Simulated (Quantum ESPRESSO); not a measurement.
# E(θ) between the sublattices of VSe, part 3 of 3

Aim: the energy of VSe as two sets of moments turn from parallel to opposed.

Quantum ESPRESSO 7.5; PBEsol with U = 3.2 eV on V d (ortho-atomic projectors); plane waves with GBRV 1.5 PBEsol potentials, no spin-orbit coupling.

So far, absolute magnetization (μB): step 2 (the collinear order that defines the sublattices) 5.91; step 4 (angle 0°, no penalty) 6.21; step 5 (angle 45°, lambda 0.5 Ry) 6.04; step 6 (angle 90°, lambda 0.5 Ry) 5.98; step 7 (angle 180°, no penalty) 5.91.

The database entry behind the starting cell is an old determination (1939), so it need not match the best structure at ambient conditions.

## 8. What a mistake does

As a test, an input with a fault in it is run.

The input, pw.in:

```
&CONTROL
  calculation = 'scf'
  prefix = 'pwscf'
  outdir = './tmp'
  pseudo_dir = './pseudo'
  disk_io = 'nowf'
/
&SYSTEM
  ibrav = 0
  nat = 4
  ntyp = 3
  ecutwfc = 34
  ecutrho = 238
  nbnd = 25
  occupations = 'smearing'
  smearing = 'fd'
  degauss = 0.00734986
  nspin = 2
  starting_magnetization(1) = 0.1538
  starting_magnetization(2) = -0.1538
  starting_magnetization(3) = 0
  tot_charge = 4
/
&ELECTRONS
  conv_thr = 4d-08
  electron_maxstep = 50
  mixing_beta = 0.3
/
ATOMIC_SPECIES
V1     50.9415 v_pbesol_v1.4.uspp.F.UPF
V2     50.9415 v_pbesol_v1.4.uspp.F.UPF
Se     78.9710 se_pbesol_v1.uspp.F.UPF
CELL_PARAMETERS angstrom
   3.5820000000    0.0000000000    0.0000000000
  -1.7910000000    3.1021029964    0.0000000000
   0.0000000000    0.0000000000    5.9920000000
ATOMIC_POSITIONS crystal
V1      0.0000000000    0.0000000000    0.0000000000
V2      0.0000000000    0.0000000000    0.5000000000
Se      0.3333333333    0.6666666667    0.2500000000
Se      0.6666666667    0.3333333333    0.7500000000
K_POINTS automatic
4 4 2 0 0 0
HUBBARD {ortho-atomic}
U V1-3d 3.2000
U V2-3d 3.2000
```

The run is started by

```
OMP_NUM_THREADS=1 mpirun -n 4 pw.x -nk 4 -in pw.in > pw.out
```

Log:

```text
[banner, memory and clock lines left out]
Program PWSCF v.7.5 starts

     Message from routine setup:
     using ibrav=0 with symmetry is DISCOURAGED, use correct ibrav instead

     bravais-lattice index     =            0
     lattice parameter (alat)  =       6.7690  a.u.
     unit-cell volume          =     449.3143 (a.u.)^3
     number of atoms/cell      =            4
     number of atomic types    =            3
     number of electrons       =        34.00
     number of Kohn-Sham states=           25
     kinetic-energy cutoff     =      34.0000  Ry
     charge density cutoff     =     238.0000  Ry
     scf convergence threshold =      4.0E-08
     mixing beta               =       0.3000
     number of iterations used =            8  plain     mixing
     Exchange-correlation= SLA  PW   PSX  PSC
                           (   1   4  10   8   0   0   0)
     Hubbard projectors: ortho-atomic
     Hubbard parameters of DFT+U (Dudarev formulation) in eV:
     U(V1-3d) =  3.2000
     U(V2-3d) =  3.2000

     Internal variables: lda_plus_u =T, lda_plus_u_kind = 0

     Internal variables: orbital_resolved =F, hub_pot_fix =F, apply_U = F

     [... lines left out ...]
     PseudoPot. # 1 for V  read from file:
     v_pbesol_v1.4.uspp.F.UPF
     Pseudo is Ultrasoft + core correction, Zval = 13.0

     PseudoPot. # 2 for V  read from file:
     v_pbesol_v1.4.uspp.F.UPF
     Pseudo is Ultrasoft + core correction, Zval = 13.0

     PseudoPot. # 3 for Se read from file:
     se_pbesol_v1.uspp.F.UPF
     Pseudo is Ultrasoft + core correction, Zval =  6.0

     atomic species   valence    mass     pseudopotential
     V1               13.00    50.94150     V ( 1.00)
     V2               13.00    50.94150     V ( 1.00)
     Se                6.00    78.97100     Se( 1.00)

     Starting magnetic structure
     atomic species   magnetization
     V1              0.154
     V2             -0.154
     Se              0.000

     12 Sym. Ops., with inversion, found

   Cartesian axes

     site n.     atom                  positions (alat units)
         1        V1     tau(   1) = (   0.0000000   0.0000000   0.0000000  )
         2        V2     tau(   2) = (   0.0000000   0.0000000   0.8364042  )
         3        Se     tau(   3) = (  -0.0000000   0.5773503   0.4182021  )
         4        Se     tau(   4) = (   0.5000000   0.2886751   1.2546064  )

     number of k points=     8  Fermi-Dirac smearing, width (Ry)=  0.0073

     Dense  grid:    27775 G-vectors     FFT dimensions: (  36,  36,  60)

     Smooth grid:    12115 G-vectors     FFT dimensions: (  25,  25,  45)

     Check: negative core charge=   -0.000003
     Generating pointlists ...
     new r_m :   0.2941 (alat units)  1.9906 (a.u.) for type    1
     new r_m :   0.2941 (alat units)  1.9906 (a.u.) for type    2
     new r_m :   0.2941 (alat units)  1.9906 (a.u.) for type    3

     Initial potential from superposition of free atoms

     starting charge      37.9976, renormalised to      34.0000

     negative rho (up, down):  1.014E-03 1.014E-03

     STARTING HUBBARD OCCUPATIONS:

     =================== HUBBARD OCCUPATIONS ===================
     ------------------------ ATOM    1 ------------------------
     Tr[ns(  1)] (up, down, total) =   3.00000  0.00000  3.00000
     Atomic magnetic moment for atom   1 =   3.00000
     [... lines left out ...]
     ------------------------ ATOM    2 ------------------------
     Tr[ns(  2)] (up, down, total) =   0.00000  3.00000  3.00000
     Atomic magnetic moment for atom   2 =  -3.00000
     [... lines left out ...]
     Number of occupied Hubbard levels =    6.0000

     Atomic wfc used for Hubbard projectors are orthogonalized

     Starting wfcs are   28 randomized atomic wfcs

     Self-consistent Calculation

     iteration #  1     ecut=    34.00 Ry     beta= 0.30
     Davidson diagonalization with overlap
     ethr =  1.00E-02,  avg # of iterations =  2.0

     =================== HUBBARD OCCUPATIONS ===================
     ------------------------ ATOM    1 ------------------------
     Tr[ns(  1)] (up, down, total) =   4.81794  1.84823  6.66617
     Atomic magnetic moment for atom   1 =   2.96971
     [... lines left out ...]
     ------------------------ ATOM    2 ------------------------
     Tr[ns(  2)] (up, down, total) =   1.84798  4.81803  6.66601
     Atomic magnetic moment for atom   2 =  -2.97006
     [... lines left out ...]
     Number of occupied Hubbard levels =   13.3322

     negative rho (up, down):  3.016E-04 3.015E-04

     total energy              =    -371.36245506 Ry
     estimated scf accuracy    <      26.55509539 Ry

     total magnetization       =    -0.00 Bohr mag/cell
     absolute magnetization    =     6.23 Bohr mag/cell

     [... further iterations left out ...]

     iteration # 47     ecut=    34.00 Ry     beta= 0.30
     Davidson diagonalization with overlap
     ethr =  1.57E-10,  avg # of iterations =  1.2

     negative rho (up, down):  1.489E-03 1.492E-03

     Magnetic moment per site  (integrated on atomic sphere of radius R)
     atom   1 (R=0.294)  charge= 10.4736  magn=  1.4997
     atom   2 (R=0.294)  charge= 10.4732  magn= -1.4953
     atom   3 (R=0.294)  charge=  3.5111  magn=  0.0002
     atom   4 (R=0.294)  charge=  3.5111  magn=  0.0002

     End of self-consistent calculation

     =================== HUBBARD OCCUPATIONS ===================
     ------------------------ ATOM    1 ------------------------
     Tr[ns(  1)] (up, down, total) =   2.43224  0.64104  3.07329
     Atomic magnetic moment for atom   1 =   1.79120
     [... lines left out ...]
     ------------------------ ATOM    2 ------------------------
     Tr[ns(  2)] (up, down, total) =   0.64356  2.42937  3.07293
     Atomic magnetic moment for atom   2 =  -1.78580
     [... lines left out ...]
     Number of occupied Hubbard levels =    6.1462

     [... lines left out ...]
     the Fermi energy is    10.6041 ev

!    total energy              =    -379.72870246 Ry
     estimated scf accuracy    <       0.00000003 Ry
     smearing contrib. (-TS)   =      -0.00851482 Ry
     internal energy E=F+TS    =    -379.72018763 Ry

     The total energy is F=E-TS. E is the sum of the following terms:
     one-electron contribution =    -137.42513626 Ry
     hartree contribution      =      79.34392996 Ry
     xc contribution           =     -94.00427884 Ry
     ewald contribution        =    -228.03800416 Ry
     Hubbard energy            =       0.40330166 Ry

     total magnetization       =     0.01 Bohr mag/cell
     absolute magnetization    =     3.70 Bohr mag/cell

     convergence has been achieved in  47 iterations
```

The job ended after 16 s (4 MPI ranks of Arm Neoverse V2, shared host; peak memory 0.36 GiB; 65 s of CPU time).

The run converged, but its input is faulty, so its numbers are not to be trusted.

The fault in the input: a charge that the cell can't hold.

The two runs compared:

```
                   quantity  this run  same start on sound input  difference
        largest moment (μB)    1.4997                     2.4364      -0.937
         magnetization (μB)     0.006                          0       0.006
absolute magnetization (μB)     3.704                      5.913       -2.21
```

The two runs differ clearly in the largest moment: 1.50 μB against 2.44 μB.

## 9. The angles together

Not every run of the table is shown above.

Canting:

| lambda (Ry) | typed angle (degrees) | final angle (degrees) | energy less that at the first angle (meV a seeded atom) | penalty energy, not in the total (meV a cell) | largest site moment (μB) | CPU time (s) |
| --- | --- | --- | --- | --- | --- | --- |
| - | 0 | 0 | 0 | 0 | 2.509 | 125.8 |
| 0.5 | 45 | 51.66 | -50.95 | 7.701 | 2.448 | 145.9 |
| 0.5 | 90 | 91.61 | -92.86 | 1.361 | 2.436 | 122.3 |
| 0.5 | 135 | 135.5 | -120.8 | 0.2188 | 2.435 | 123.8 |
| - | 180 | 180 | -132.2 | 0 | 2.436 | 126.3 |

Energy less that at the first angle against final angle between the sublattices:

```csv
final angle between the sublattices (degrees),energy less that at the first angle (meV a seeded atom)
0.0,0
51.7,-51.0
91.6,-92.9
135.5,-121
180.0,-132
```

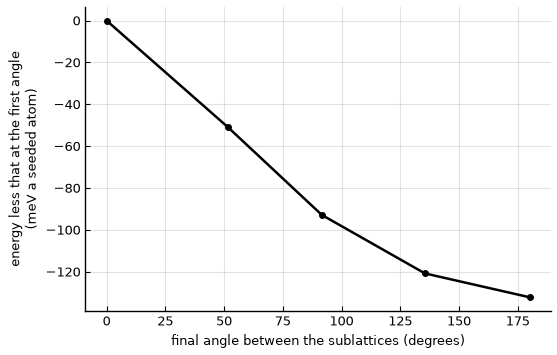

Energy less that at the first angle, plotted against final angle between the sublattices.

A fit to E = E0 − A cos θ − B cos² θ gives A = -62.7 meV and B = -27.0 meV a seeded atom.

## 10. Outcome

```json
{
 "angle of lowest energy": "180°",
 "range of the energy": "132 meV a seeded atom",
 "range of the largest moment": "2.43 to 2.51 μB",
 "bilinear coefficient A": "-62.7 meV",
 "biquadratic coefficient B": "-27.0 meV"
}
```

One run ends 6.7° off its typed angle, so energies belong to the final angles. A is negative, so opposed sublattices are favoured; B is 0.43 of it in size and favours perpendicular moments, a term beyond the Heisenberg model. The largest moment changes by 2.9 % over the angles. This holds for the two sublattices of this cell; other orders were not tried. Without spin–orbit coupling only the angle between the moments matters. The mesh is coarse, so differences of some ten meV can be noise where moments are itinerant. This program evaluates a GGA otherwise when all starting moments share an axis than when they do not, so collinear and canted runs are not quite comparable. Energies are free energies at an electronic temperature of 1160 K, which lowers moments and differences where the moments are itinerant. The cutoff lies under the 40 Ry that these files are usually run at.

[Logs and program files are shortened in this print: banners, set-up blocks, solver, clock and traceback lines can be left out without a mark of their own.]

[Logs are printed without paths, hosts, clocks, repeated set-up lines and the standing remarks that a program may print on its own settings, such as how far it seeks lower states.]

[Hosts, paths, dates, database ids (printed as entryN), source tags and the programs' standing remarks are cut or masked in the printed files.]

[Where a cell is said to come from a database of computed structures, the database is the Materials Project.]
